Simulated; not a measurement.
# States at the (110) surface of SrAlSi

A free-standing slab of SrAlSi with (110) faces, 18 atoms in the cell. Calculated with the PBEsol functional (a plane-wave cutoff of 420 eV and 8 × 6 × 1 k-points). Curves are smoothed (Gaussian, σ = 0.15 eV).

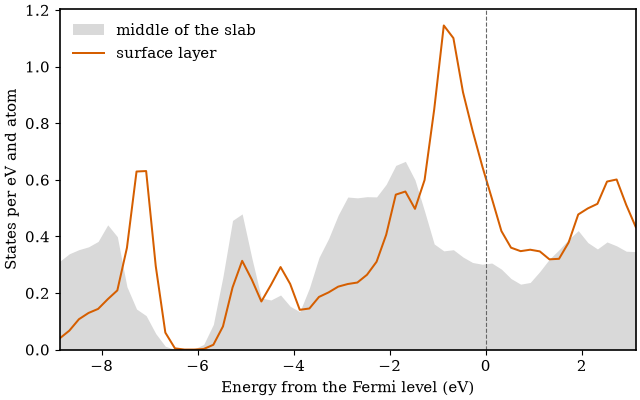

At the Fermi level a surface atom has 0.61 states per eV, an atom in the middle 0.30. Within 1 eV below zero the surface layer's states are a mix of Si 3p (48 %) and Al 3p (38 %), those in the middle a mix of Al 3p (51 %) and Si 3p (35 %).

So thin a slab has no true bulk in its middle.

The run (SCF, states at listed k-points, fields at the nuclei and DOS, PBEsol, SrAlSi, 18 atoms, k-mesh 8×6×1, cutoff 420 eV) took 2.7 min on 4 threads of Arm Neoverse V2, shared host.
